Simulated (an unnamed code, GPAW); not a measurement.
# Cost against accuracy in the optics of BaSrP (model structure), part 2 of 2

How far do the settings move the optical read-outs of BaSrP (model structure)? The cell was made here by substitution or stacking, whether or not such a phase is known. The cell is first relaxed with the unnamed code.

GPAW 26.7.0; DFT, PBE, plane-wave PAW (GPAW data sets), scalar-relativistic, RPA, optical limit.

So far. Step 3 (Ground state): There are states at the Fermi level within the smearing, so the occupations stay smeared and the carriers get a Drude term.

## (8) One more variant

In this try the input is made faulty on purpose, to show what that does.

File df.py:

```python
from gpaw.response.df import DielectricFunction

df = DielectricFunction('full.gpw', frequencies={'type': 'nonlinear', 'domega0': 0.03, 'omega2': 8},
                        ecut=80,
                        eta=0.05,
                        nbands=61,
                        truncation='2D',
                        rate=0.2,
                        intraband=False,
                        txt='df.txt')
for direction in ['x']:
    df.get_polarizability(xc='RPA', direction=direction, filename=f'df_{direction}.csv')
```

Command:

```bash
OMP_NUM_THREADS=1 python df.py
```

Output:

```text
Using integrator: PointIntegrator
NonLinearFrequencyDescriptor(from 0.000 to 51.018 eV, 468 points)
Nonperiodic BCs:  [False False  True]
Using integrator: PointIntegrator
NonLinearFrequencyDescriptor(from 0.000 to 51.018 eV, 468 points)
Nonperiodic BCs:  [False False  True]

Calculating chi0 body with:
    Ground state adapter containing:
    Number of spins: 1
    Number of kpoints: 400
    Number of irreducible kpoints: 44
    Number of completely occupied states: 12
    Number of partially occupied states: 15

    Linear response parametrization:
    q_c: [0.0, 0.0, 0.0]
    Number of frequency points: 468
    Planewave cutoff: 80.0
    Number of bands: 61
    Number of planewaves: 549
    Broadening (eta): 0.05

Integrating chi0 body.

Symmetries of q_c:
    Direct symmetries (Uq -> q): 6
    Indirect symmetries (TUq -> q): 6
In total 12 allowed symmetries.

44 groups of equivalent kpoints. 89.0% reduction.

Integral kind: spectral function

Calculating chi0 optical extensions with:
    Ground state adapter containing:
    Number of spins: 1
    Number of kpoints: 400
    Number of irreducible kpoints: 44
    Number of completely occupied states: 12
    Number of partially occupied states: 15

    Linear response parametrization:
    Number of frequency points: 468
    Planewave cutoff: 80.0
    Number of bands: 61
    Number of planewaves: 549
    Broadening (eta): 0.05
Integrating chi0 head and wings.

Symmetries of q_c:
    Direct symmetries (Uq -> q): 6
    Indirect symmetries (TUq -> q): 6
In total 12 allowed symmetries.

44 groups of equivalent kpoints. 89.0% reduction.

Integral kind: spectral function wings
```

The run finished. A setting was moved off its sound value on purpose, so it serves as a test and not as the result.

The fault put into the input: the carriers' term left out of a metal.

The base run's input doesn't have this fault.

The absorbance of the free sheet has structure finer than the step of the table below, so its rows give means over 0.5 eV, whole bins alone (the curve runs from 0.619 to 13.1 eV). Peaks (eV: height): sound run 2.55: 7.50, 3.55: 8.28, 3.98: 7.56, 4.84: 6.33, 5.97: 6.95, 6.71: 9.36; this run 2.55: 7.40, 3.55: 8.24, 3.98: 7.52, 4.84: 6.30, 5.97: 6.94, 6.71: 9.35.

The runs together. The absorbance of the free sheet by photon energy; means over each step:

```csv
photon energy (eV),sound run (%),this run (%)
1.0,1.31,0.644
1.5,0.931,0.628
2.0,2.74,2.58
2.5,6.00,5.90
3.0,4.97,4.90
3.5,6.86,6.81
4.0,6.08,6.04
4.5,5.18,5.15
5.0,5.26,5.24
5.5,4.80,4.78
6.0,6.46,6.45
6.5,8.00,7.98
7.0,7.18,7.17
7.5,5.24,5.23
8.0,3.57,3.56
8.5,2.66,2.65
9.0,2.59,2.58
9.5,2.54,2.53
10.0,2.48,2.48
10.5,2.08,2.08
11.0,2.17,2.16
11.5,1.85,1.85
12.0,1.43,1.42
12.5,1.47,1.47
```

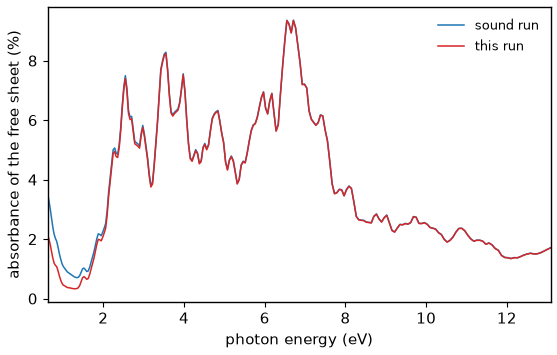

Absorbance of the free sheet against photon energy.

## (9) Carrier damping, 0.4 eV

The Drude term's damping is changed.

Changes to df.py since step 8:

```diff
@@ -7,4 +7,3 @@
                         truncation='2D',
-                        rate=0.2,
-                        intraband=False,
+                        rate=0.4,
                         txt='df.txt')
```

Command:

```bash
OMP_NUM_THREADS=1 python df.py
```

Output:

```text
Using integrator: PointIntegrator
NonLinearFrequencyDescriptor(from 0.000 to 51.018 eV, 468 points)
Nonperiodic BCs:  [False False  True]
Using integrator: PointIntegrator
NonLinearFrequencyDescriptor(from 0.000 to 51.018 eV, 468 points)
Nonperiodic BCs:  [False False  True]
Using integrator: PointIntegrator

Calculating chi0 body with:
    Ground state adapter containing:
    Number of spins: 1
    Number of kpoints: 400
    Number of irreducible kpoints: 44
    Number of completely occupied states: 12
    Number of partially occupied states: 15

[...]
Integral kind: spectral function wings

Calculating drude chi0 with:
    Number of frequency points:468
    Plasma frequency decay rate: 0.4 eV

    Ground state adapter containing:
    Number of spins: 1
    Number of kpoints: 400
    Number of irreducible kpoints: 44
    Number of completely occupied states: 12
    Number of partially occupied states: 15

Symmetries of q_c:
    Direct symmetries (Uq -> q): 6
    Indirect symmetries (TUq -> q): 6
In total 12 allowed symmetries.

44 groups of equivalent kpoints. 89.0% reduction.

Integral kind: intraband
Plasma frequency:
[[1.35-0.j 0.  -0.j 0.  +0.j]
 [0.  -0.j 1.35-0.j 0.  -0.j]
 [0.  +0.j 0.  -0.j 0.01-0.j]]
```

The runs together. The absorbance of the free sheet by photon energy; read off at these points:

```csv
photon energy (eV),base run (%),"carrier damping, 0.4 eV (%)"
1.0,1.11,-
2.0,2.28,2.43
2.5,6.98,7.07
3.0,5.66,5.73
3.6,7.59,7.64
4.0,7.29,7.33
5.0,5.01,5.03
6.0,6.63,6.65
6.7,9.28,9.30
7.0,7.18,7.19
8.0,3.58,3.59
9.0,2.78,2.79
10.0,2.52,2.53
11.0,2.19,2.20
12.0,1.38,1.38
13.0,1.66,1.66
```

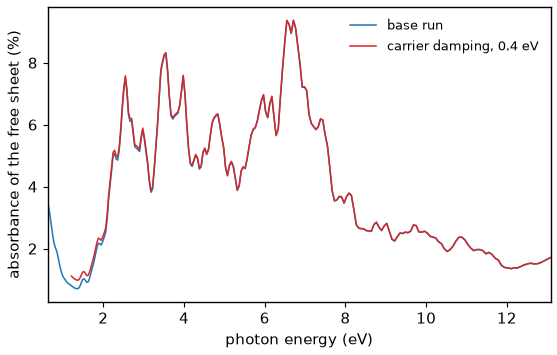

Absorbance of the free sheet against photon energy.

The most distinct maxima of the absorbance of the free sheet (base run) lie at 2.55, 3.55, 3.98, 5.97 and 6.71 eV, the highest at 6.71 eV.

## (10) Outcome

What this shows: The carriers' damping of 0.2 eV is typed, not computed; it shapes the response at the lowest energies. Spin-orbit coupling is left out although heavy atoms are present. The curves end at 13 eV, about where the summed bands run out. GPAW gives the polarisability directly, with the Coulomb interaction cut off across the sheet. GPAW's carrier term has the form −ωp²/(ω + i·rate)², which damps like twice the rate and fails at low energy, so the curves leave the lowest energies out. In the base run the sum runs over mesh points 0.08 Å⁻¹ apart with no interpolation, so peaks are partly noise of the mesh, and the Drude plasma energy, a sum over the Fermi surface, isn't converged.

[Machine, clock and banner lines and Python warnings are left out of the logs.]

[Logs are printed without paths, hosts, clocks, repeated set-up lines and the standing remarks that a program may print on its own settings, such as how far it seeks lower states.]

[Hosts, paths, dates, database ids (printed as entryN), source tags and the programs' standing remarks are cut or masked in the printed files.]
